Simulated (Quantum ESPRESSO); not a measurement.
## Collinear magnetic orders of GaNi3 with Quantum ESPRESSO

Wanted: the moments of GaNi3 and the energy of each order that was tried.

Program: Quantum ESPRESSO 7.5. Level of theory: PBE; plane waves with GBRV 1.5 PBE potentials, no spin-orbit coupling. Results are calculated unless marked as measured.

## Step 1: Set-up

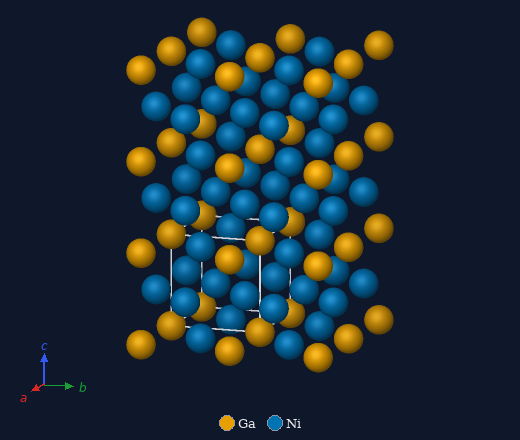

Start, viewed slightly off an axis; gallium orange, nickel blue. 2×2×3 cells are drawn. Some periodic images of atoms are drawn too.

Coordinates:

```cif
data_structure
_symmetry_space_group_name_H-M 'Pm-3m'
_symmetry_Int_Tables_number 221
_cell_length_a 3.5365
_cell_length_b 3.5365
_cell_length_c 3.5365
_cell_angle_alpha 90.000
_cell_angle_beta 90.000
_cell_angle_gamma 90.000
_cell_volume 44.23
loop_
_atom_site_label
_atom_site_type_symbol
_atom_site_symmetry_multiplicity
_atom_site_Wyckoff_symbol
_atom_site_fract_x
_atom_site_fract_y
_atom_site_fract_z
_atom_site_occupancy
Ga1 Ga 1 a 0.00000 0.00000 0.00000 1
Ni1 Ni 3 c 0.50000 0.00000 0.50000 1
```

The cell comes from Materials Project 2023-11-01, a database of computed structures, and need not be the stable phase.

## Step 2: Run 1, typed as ferro +++

The signs are those of the starting moments on the seeded atoms, the atoms that are given a moment.

ASE passes magmoms on as starting_magnetization. pw.x reads values of 1 or more as Bohr magnetons; where all are smaller, it reads them as fractions of the valence charge.

The input, pw.py:

```python
from ase import Atoms
from ase.calculators.espresso import Espresso, EspressoProfile

atoms = Atoms(['Ga', 'Ni', 'Ni', 'Ni'],
    cell=[[3.53653842, 0.0, 0.0],
         [0.0, 3.53653842, 0.0],
         [0.0, 0.0, 3.53653842]],
    scaled_positions=[[0.0, 0.0, 0.0],
         [0.5, 0.0, 0.5],
         [0.0, 0.5, 0.5],
         [0.5, 0.5, 0.0]],
    pbc=True,
    magmoms=[0.0, 1.0, 1.0, 1.0])
input_data = {
    'control': {'calculation': 'scf', 'prefix': 'pwscf', 'outdir': './tmp', 'disk_io': 'nowf'},
    'system': {'ecutwfc': 40.0, 'ecutrho': 280.0, 'nbnd': 48, 'occupations': 'smearing', 'smearing': 'fd', 'degauss': 0.00734986, 'nspin': 2},
    'electrons': {'conv_thr': 8e-09, 'electron_maxstep': 150, 'mixing_beta': 0.3},
}
atoms.calc = Espresso(
    profile=EspressoProfile(command='mpirun -n 2 pw.x -nk 2', pseudo_dir='pseudo'),
    pseudopotentials={'Ga': 'ga_pbe_v1.4.uspp.F.UPF', 'Ni': 'ni_pbe_v1.4.uspp.F.UPF'},
    input_data=input_data,
    kpts=(8, 8, 8),
    koffset=(0, 0, 0))
atoms.get_potential_energy()
energy = atoms.calc.results['free_energy']
print(f'free energy: {energy:.6f} eV')
print('site moments (muB):', atoms.get_magnetic_moments().round(3))
```

The input, espresso.pwi:

```
&CONTROL
   calculation      = 'scf'
   outdir           = './tmp'
   prefix           = 'pwscf'
   disk_io          = 'nowf'
   pseudo_dir       = 'pseudo'
/
&SYSTEM
   nbnd             = 48
   ecutwfc          = 40.0
   ecutrho          = 280.0
   occupations      = 'smearing'
   degauss          = 0.00734986
   smearing         = 'fd'
   nspin            = 2
   starting_magnetization(1) = 0.0
   starting_magnetization(2) = 1.0
   ntyp             = 2
   nat              = 4
   ibrav            = 0
/
&ELECTRONS
   electron_maxstep = 150
   conv_thr         = 8e-09
   mixing_beta      = 0.3
/
&IONS
/
&CELL
/
&FCP
/
&RISM
/
ATOMIC_SPECIES
Ga  69.723 ga_pbe_v1.4.uspp.F.UPF
Ni  58.6934 ni_pbe_v1.4.uspp.F.UPF

K_POINTS automatic
8 8 8  0 0 0

CELL_PARAMETERS angstrom
3.53653842000000 0.00000000000000 0.00000000000000
0.00000000000000 3.53653842000000 0.00000000000000
0.00000000000000 0.00000000000000 3.53653842000000

ATOMIC_POSITIONS angstrom
Ga  0.0000000000 0.0000000000 0.0000000000  
Ni  1.7682692100 0.0000000000 1.7682692100  
Ni  0.0000000000 1.7682692100 1.7682692100  
Ni  1.7682692100 1.7682692100 0.0000000000
```

Run with:

```console
$ OMP_NUM_THREADS=1 python3 pw.py > pw.log
```

The log of the run:

```text
free energy: -19663.723954 eV
site moments (muB): [-0.006  0.113  0.113  0.113]

--- espresso.pwo ---
Program PWSCF v.7.5 starts

Warning: card &CELL ignored
Warning: card &FCP ignored
Warning: card &RISM ignored

     Message from routine setup:
     using ibrav=0 with symmetry is DISCOURAGED, use correct ibrav instead

     K-points division:     npool     =       2
     Subspace diagonalization in iterative solution of the eigenvalue problem:

     G-vector sticks info
     --------------------
     sticks:   dense  smooth     PW     G-vecs:    dense   smooth      PW
     Sum         989     577    177                23583    10251    1839

     Using Slab Decomposition

     bravais-lattice index     =            0
     lattice parameter (alat)  =       6.6831  a.u.
     unit-cell volume          =     298.4913 (a.u.)^3
     number of atoms/cell      =            4
     number of atomic types    =            2
     number of electrons       =        73.00
     number of Kohn-Sham states=           48
     kinetic-energy cutoff     =      40.0000  Ry
     charge density cutoff     =     280.0000  Ry
     scf convergence threshold =      8.0E-09
     mixing beta               =       0.3000
     number of iterations used =            8  plain     mixing
     Exchange-correlation=  SLA  PW   PBX  PBC
                           (   1   4   3   4   0   0   0)

     celldm(1)=   6.683089  celldm(2)=   0.000000  celldm(3)=   0.000000
     celldm(4)=   0.000000  celldm(5)=   0.000000  celldm(6)=   0.000000

     crystal axes: (cart. coord. in units of alat)
               a(1) = (   1.000000   0.000000   0.000000 )
               a(2) = (   0.000000   1.000000   0.000000 )
               a(3) = (   0.000000   0.000000   1.000000 )

     reciprocal axes: (cart. coord. in units 2 pi/alat)
               b(1) = (  1.000000  0.000000  0.000000 )
               b(2) = (  0.000000  1.000000  0.000000 )
               b(3) = (  0.000000  0.000000  1.000000 )

     PseudoPot. # 1 for Ga read from file:
     ga_pbe_v1.4.uspp.F.UPF
     Pseudo is Ultrasoft + core correction, Zval = 19.0
     Generated by new atomic code, or converted to UPF format
     Using radial grid of  871 points,  6 beta functions with:
                l(1) =   0
                l(2) =   0
                l(3) =   1
                l(4) =   1
                l(5) =   2
                l(6) =   2
     Q(r) pseudized with  8 coefficients,  rinner =    1.250   1.250   1.250
                                                       1.250   1.250

     PseudoPot. # 2 for Ni read from file:
     ni_pbe_v1.4.uspp.F.UPF
     Pseudo is Ultrasoft + core correction, Zval = 18.0
     Generated by new atomic code, or converted to UPF format
     Using radial grid of  865 points,  6 beta functions with:
                l(1) =   0
                l(2) =   0
                l(3) =   1
                l(4) =   1
                l(5) =   2
                l(6) =   2
     Q(r) pseudized with 10 coefficients,  rinner =    0.980   0.980   0.980
                                                       0.980   0.980

     atomic species   valence    mass     pseudopotential
     Ga               19.00    69.72300     Ga( 1.00)
     Ni               18.00    58.69340     Ni( 1.00)

     Starting magnetic structure
     atomic species   magnetization
     Ga              0.000
     Ni              0.056

     48 Sym. Ops., with inversion, found

   Cartesian axes

     site n.     atom                  positions (alat units)
         1        Ga     tau(   1) = (   0.0000000   0.0000000   0.0000000  )
         2        Ni     tau(   2) = (   0.5000000   0.0000000   0.5000000  )
         3        Ni     tau(   3) = (   0.0000000   0.5000000   0.5000000  )
         4        Ni     tau(   4) = (   0.5000000   0.5000000   0.0000000  )

     number of k points=    35  Fermi-Dirac smearing, width (Ry)=  0.0073
                       cart. coord. in units 2pi/alat
        k(    1) = (   0.0000000   0.0000000   0.0000000), wk =   0.0019531
        k(    2) = (   0.0000000   0.0000000   0.1250000), wk =   0.0117188
        k(    3) = (   0.0000000   0.0000000   0.2500000), wk =   0.0117188
        k(    4) = (   0.0000000   0.0000000   0.3750000), wk =   0.0117188
        k(    5) = (   0.0000000   0.0000000  -0.5000000), wk =   0.0058594
        [... 30 further k-points ...]

     Dense  grid:    23583 G-vectors     FFT dimensions: (  36,  36,  36)

     Smooth grid:    10251 G-vectors     FFT dimensions: (  27,  27,  27)

     Check: negative core charge=   -0.000016
     Generating pointlists ...
     new r_m :   0.2917 (alat units)  1.9493 (a.u.) for type    1
     new r_m :   0.2917 (alat units)  1.9493 (a.u.) for type    2

     Initial potential from superposition of free atoms

     starting charge      66.0000, renormalised to      73.0000
     Starting wfcs are   51 randomized atomic wfcs

     Self-consistent Calculation

     iteration #  1     ecut=    40.00 Ry     beta= 0.30
     Davidson diagonalization with overlap
     ethr =  1.00E-02,  avg # of iterations =  3.9

     total energy              =   -1416.95250770 Ry
     estimated scf accuracy    <     114.37212840 Ry

     total magnetization       =     1.22 Bohr mag/cell
     absolute magnetization    =     1.31 Bohr mag/cell

     iteration #  2     ecut=    40.00 Ry     beta= 0.30
     Davidson diagonalization with overlap
     ethr =  1.00E-02,  avg # of iterations =  3.0

     total energy              =   -1444.82731285 Ry
     estimated scf accuracy    <       4.04064862 Ry

     total magnetization       =     0.60 Bohr mag/cell
     absolute magnetization    =     0.90 Bohr mag/cell

     iteration #  3     ecut=    40.00 Ry     beta= 0.30
     Davidson diagonalization with overlap
     ethr =  5.54E-03,  avg # of iterations =  2.0

     total energy              =   -1445.41253264 Ry
     estimated scf accuracy    <       1.07613696 Ry

     total magnetization       =     1.16 Bohr mag/cell
     absolute magnetization    =     1.51 Bohr mag/cell

     [... further iterations left out ...]

     iteration # 13     ecut=    40.00 Ry     beta= 0.30
     Davidson diagonalization with overlap
     ethr =  1.66E-08,  avg # of iterations =  2.5

     total energy              =   -1445.25715655 Ry
     estimated scf accuracy    <       0.00000087 Ry

     total magnetization       =     0.37 Bohr mag/cell
     absolute magnetization    =     0.44 Bohr mag/cell

     iteration # 14     ecut=    40.00 Ry     beta= 0.30
     Davidson diagonalization with overlap
     ethr =  1.19E-09,  avg # of iterations =  3.7

     total energy              =   -1445.25717326 Ry
     estimated scf accuracy    <       0.00000026 Ry

     total magnetization       =     0.33 Bohr mag/cell
     absolute magnetization    =     0.39 Bohr mag/cell

     iteration # 15     ecut=    40.00 Ry     beta= 0.30
     Davidson diagonalization with overlap
     ethr =  3.63E-10,  avg # of iterations =  2.9

     total energy              =   -1445.25717858 Ry
     estimated scf accuracy    <       0.00000004 Ry

     total magnetization       =     0.30 Bohr mag/cell
     absolute magnetization    =     0.36 Bohr mag/cell

     iteration # 16     ecut=    40.00 Ry     beta= 0.30
     Davidson diagonalization with overlap
     ethr =  4.87E-11,  avg # of iterations =  3.2

     Magnetic moment per site  (integrated on atomic sphere of radius R)
     atom   1 (R=0.292)  charge= 17.2673  magn= -0.0055
     atom   2 (R=0.292)  charge= 16.7964  magn=  0.1134
     atom   3 (R=0.292)  charge= 16.7964  magn=  0.1134
     atom   4 (R=0.292)  charge= 16.7964  magn=  0.1134

     End of self-consistent calculation

     [... lines left out ...]
     the Fermi energy is    18.1512 ev

!    total energy              =   -1445.25717998 Ry
     estimated scf accuracy    <          3.3E-09 Ry
     smearing contrib. (-TS)   =      -0.01058500 Ry
     internal energy E=F+TS    =   -1445.24659498 Ry

     The total energy is F=E-TS. E is the sum of the following terms:
     one-electron contribution =    -848.83197616 Ry
     hartree contribution      =     473.34396123 Ry
     xc contribution           =    -155.52961483 Ry
     ewald contribution        =    -914.22896521 Ry

     total magnetization       =     0.31 Bohr mag/cell
     absolute magnetization    =     0.37 Bohr mag/cell

     convergence has been achieved in  16 iterations

=------------------------------------------------------------------------------=
   JOB DONE.
=------------------------------------------------------------------------------=
```

Run time: 66 s. Hardware: 2 MPI ranks of Arm Neoverse V1, shared host; peak memory 0.34 GiB.

Spin moment in the atom's sphere by atom:

```
atom  spin moment in the atom's sphere (μB)
 Ga1                                 -0.005
 Ni2                                  0.113
 Ni3                                  0.113
 Ni4                                  0.113
```

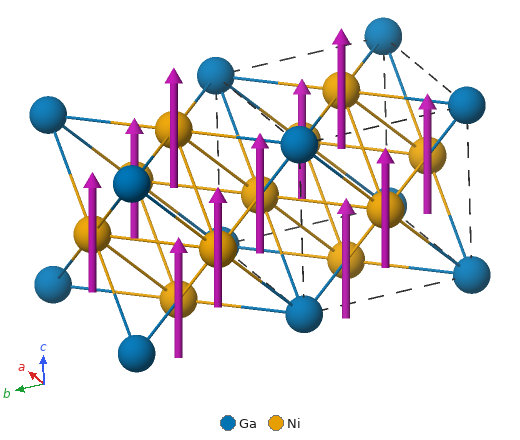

Spin moment in the atom's sphere as arrows, the longest 0.113 μB. Up and down stand for the sign. Arrows give size and sign along the axis of quantisation, drawn up and down the page. 1×2×1 cells are drawn. Some periodic images of atoms are drawn too.

This step gave:

| Item | Value |
| --- | --- |
| smearing term TS | 0.1440 eV |
| magnetization | 0.312 μB |
| absolute magnetization | 0.375 μB |
| final state | weakly magnetic |

(Part 1 of 3 ends here.)

[Logs and program files are shortened in this print: banners, set-up blocks, solver, clock and traceback lines can be left out without a mark of their own.]

[Logs are printed without paths, hosts, clocks, repeated set-up lines and the standing remarks that a program may print on its own settings, such as how far it seeks lower states.]

[Hosts, paths, dates, database ids (printed as entryN), source tags and the programs' standing remarks are cut or masked in the printed files.]

[Where a cell is said to come from a database of computed structures, the database is the Materials Project.]
